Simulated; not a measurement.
# Charge states of Ag_Mg in MgF₂

Ag on a Mg site (Ag_Mg) in MgF₂ (P4₂/mnm), in a supercell of 72 atoms, by PBEsol. Formation energies are given with chemical potentials of the pure elements. For Mg that is the Mg-rich limit. Other conditions shift all charge states alike, by an amount that depends on the compounds of Ag too. The solid line is the lowest formation energy, dotted lines continue each charge state, and the slope is the charge.

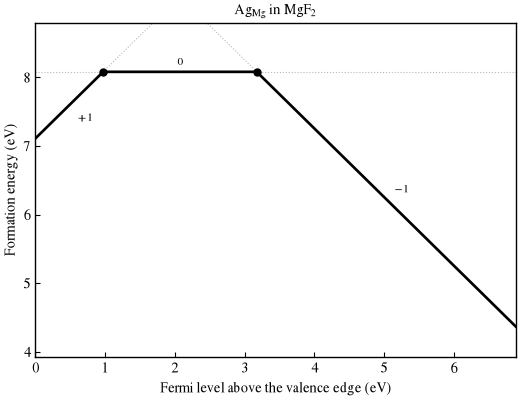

## Read from the plot

1. Which charge state is the lowest with the Fermi level 4.1 eV above the valence edge, and what does the defect cost there?
2. Where is the level ε(+1/0)?
3. Does it act as a donor or an acceptor when the Fermi level is in the middle of the gap?

## Answers

1. −1, at 7.15 eV.
2. 0.97 eV above the valence edge, which is 5.92 eV below the conduction edge.
3. As an acceptor: it is negatively charged.

Charge states from +1 to −1 were run. The corrections for finite cell size reach 0.61 eV. The gap of 6.89 eV is that of PBEsol, which is as a rule too small; with a hybrid functional levels can move by an eV or more too. The chemical potential of Ag is that of the pure element; where a compound with the host's elements holds it more firmly, the true limit is lower, which raises all these energies alike and leaves the levels alone.

Unless a measurement is named, the values are calculated.

Measured cost of this study's runs, whether or not they are used above, all on 4 threads of Arm Neoverse V1, shared host:

| run | level | formula | atoms | charge | k-mesh | cutoff | runs | wall time |
| --- | --- | --- | --- | --- | --- | --- | --- | --- |
| relaxation of atoms | PBEsol | Mg23AgF48 | 72 | -1 | 1×1×1 | 420 eV | 1 | 89 s |
| relaxation of atoms | PBEsol, spin-polarised | Mg23AgF48 | 72 | 0 | 1×1×1 | 420 eV | 1 | 5.3 min |
| relaxation of atoms | PBEsol | Mg23AgF48 | 72 | +1 | 1×1×1 | 420 eV | 1 | 2 min |
| relaxation of atoms | PBEsol, spin-polarised | Mg23AgF48 | 72 | +1 | 1×1×1 | 420 eV | 1 | 2.1 min |
| relaxation of atoms | PBEsol | MgF2 | 18 | 0 | 2×2×1 | 420 eV | 1 | 2.5 s |
| SCF and bands | PBEsol | MgF2 | 6 | 0 | 6×6×9 | 420 eV | 2 | 3 s each |
| SCF, from a saved state | PBEsol | Mg23AgF48 | 72 | -1 | 2×2×2 | 420 eV | 1 | 86 s |
| SCF, from a saved state | PBEsol, spin-polarised | Mg23AgF48 | 72 | 0 | 2×2×2 | 420 eV | 3 | 3.6 to 4.9 min each |
| SCF and fields at the nuclei, from a saved state | PBEsol, spin-polarised | Mg23AgF48 | 72 | 0 | 2×2×2 | 420 eV | 1 | 3 min |
| SCF, from a saved state | PBEsol | Mg23AgF48 | 72 | +1 | 2×2×2 | 420 eV | 1 | 98 s |
| SCF and fields at the nuclei, from a saved state | PBEsol, spin-polarised | Mg23AgF48 | 72 | +1 | 2×2×2 | 420 eV | 1 | 3.2 min |
| SCF | PBEsol | MgF2 | 18 | 0 | 4×4×2 | 420 eV | 1 | 1.5 s |
| place-levels (post-processing) | PBEsol | Mg23AgF48 | 72 | 0 | – | – | 1 | 0.51 s |

Each time is that of one step. Some steps read the files of earlier runs, which need not all be listed here.
